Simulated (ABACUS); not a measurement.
## Energy of WS2 along an even scaling of the cell

System: WS2 (3 atoms in the cell).
Method: Kohn-Sham DFT of a periodic cell, PBE, PseudoDojo NC SR 0.4.1 PBE standard, no spin polarisation (ABACUS 3.10.1).

The 7 runs differ only in the geometry, by an even scaling of the cell at fixed fractional positions. The structure derives from an entry of the Crystallography Open Database.

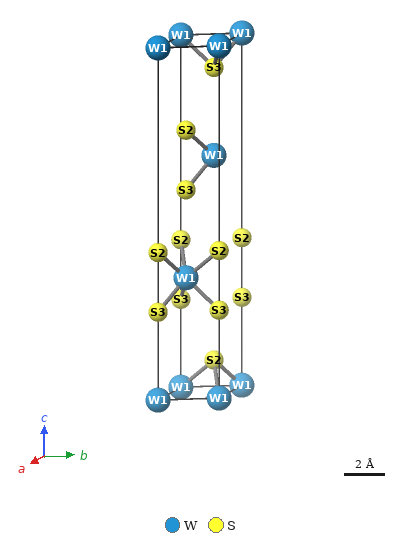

Figure 1. The structure of run 4 (ball-and-stick view of the cell 3 times as large as that of the calculation, set on its symmetry axes, seen slightly off an axis; atoms are numbered from 1 in the order of the input).

**Input file of run 4**
```
INPUT_PARAMETERS
suffix              WS2
calculation         scf
basis_type          lcao
pseudo_dir          ./
orbital_dir         ./
symmetry            1
dft_functional      pbe
ecutwfc             100
pseudo_rcut         10
nspin               1
nbands              17
ks_solver           genelpa
smearing_method     fd
smearing_sigma      0.00367493
scf_thr             1e-07
scf_nmax            100
mixing_type         broyden
mixing_beta         0.7
cal_force           1
cal_stress          1
out_mul             1
```

**File STRU of run 4**
```
ATOMIC_SPECIES
W 183.8400 W.upf
S 32.0600 S.upf

NUMERICAL_ORBITAL
W_confined-atom_7au_4s3p3d1f.orb
S_confined-atom_7au_3s3p2d1f.orb

LATTICE_CONSTANT
1.8897261246

LATTICE_VECTORS
1.5790000000 0.9116360751 6.1633333333
-1.5790000000 0.9116360751 6.1633333333
0.0000000000 -1.8232721501 6.1633333333

ATOMIC_POSITIONS
Direct

W
0.0
1
0.0000000000 0.0000000000 0.0000000000 1 1 1

S
0.0
2
0.5810000000 0.5810000000 0.5810000000 1 1 1
0.7503000000 0.7503000000 0.7503000000 1 1 1
```

**File KPT of run 4**
```
K_POINTS
0
Gamma
10 10 10 0 0 0
```

Command:
```bash
OMP_NUM_THREADS=1 mpirun -np 4 abacus > log
```

Run 5 differs from it as follows:
```diff
-1.5790000000 0.9116360751 6.1633333333
--1.5790000000 0.9116360751 6.1633333333
-0.0000000000 -1.8232721501 6.1633333333
+1.5894572584 0.9176735760 6.2041512999
+-1.5894572584 0.9176735760 6.2041512999
+0.0000000000 -1.8353471520 6.2041512999
```

**Results, with one run withheld**

| run | volume per atom (Å³) | free energy per atom, from the lowest run given (meV) | pressure (GPa) | gap on the mesh (eV) |
| --- | --- | --- | --- | --- |
| 1 | 16.679 | 84.60 | 17.98 | 0.99 |
| 2 | 17.034 | 49.99 | 13.34 | 1.02 |
| 3 | 17.389 | 25.16 | 9.16 | 1.05 |
| 4 | 17.744 | 9.12 | 5.39 | 1.07 |
| 5 | 18.099 | ? | ? | ? |
| 6 | 18.454 | 0.00 | −1.05 | 1.10 |
| 7 | 18.809 | 5.41 | −3.79 | 1.11 |

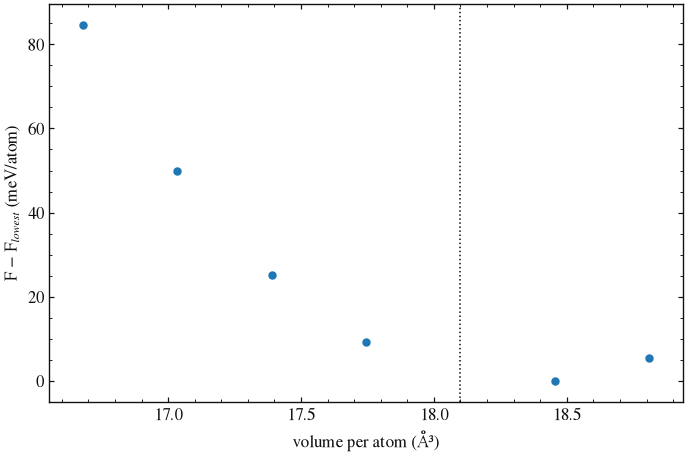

Figure 2. Free energy per atom of the runs given; the dotted line marks run 5.

Estimate the energy of run 5 from the others.

A cubic polynomial in V^(−2/3) (the Birch–Murnaghan form), fitted to the 6 runs given, misses them by under 0.01 meV per atom. With x = V^(−2/3) − 0.14747 Å⁻², it reads F = 12.245 + 7021.4 x + 9.7832e+05 x² + 1.3448e+06 x³ (meV per atom). At run 5 it gives 1.00 meV per atom, and the run itself gives 0.99. The slope of the fit gives a pressure −dF/dV of 2.00 GPa there, and the run prints 2.00 GPa. The fit has its minimum at 18.328 Å³ per atom, where V d²F/dV² gives 155 GPa. Cell shape and fractional positions are held, so this is the stiffness under even scaling; the relaxed bulk modulus wasn't computed and can be far lower in a crystal of layers, chains or molecules like this one. The gap on the mesh goes, without turning, from 0.99 eV in run 1 to 1.11 eV in run 7; run 5 has 1.09 eV. These are gaps of this functional on this mesh, which can miss the band edges; they aren't the measured gap.

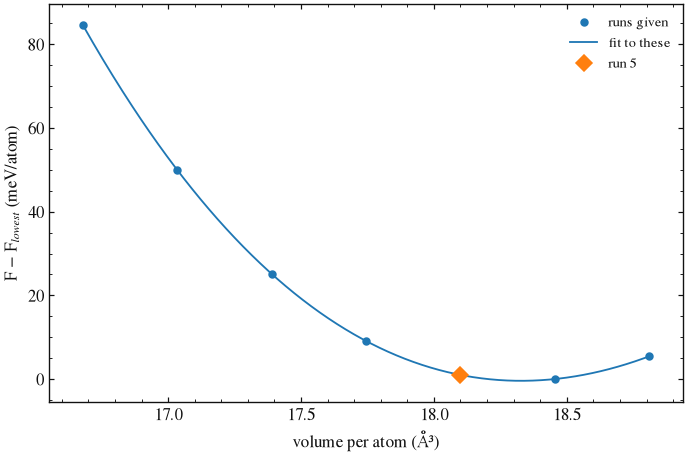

Figure 3. The fit and the withheld run.

**Some lines of the output (run 5)**
```
[...]
 E_Fermi        0.8837474837         12.0240013716
 E_Fermi        0.8708958002         11.8491452469
 E_Fermi        0.8745980828         11.8995173862
 E_Fermi        0.8746030612         11.8995851207
 E_Fermi        0.8746146435         11.8997427060
 E_Fermi        0.8746399438         11.9000869335
 E_Fermi        0.8746387137         11.9000701976
 E_Fermi        0.8746390305         11.9000745082
 E_KS(sigma->0) -196.0207002378      -2666.9984491847
 E_Fermi        0.8746391130         11.9000756308
 final etot is -2666.9984493 eV
 EFERMI = 11.900075631 eV
 TOTAL-PRESSURE: 20.026083 KBAR
 !FINAL_ETOT_IS -2666.9984493100573673 eV
```

Notes: Points of doubt noted for this run: home made orbitals. Spin–orbit coupling is left out, which matters for W.

Wall-clock times with 3 atoms in the input: PBE single point, 42 s; PBE equation of state (6 runs), 40 to 44 s each. They ran on 4 MPI ranks of AMD EPYC 7B13 (Zen 3). Each time covers all that its run computed. The hosts were shared with other jobs, which can slow a run.
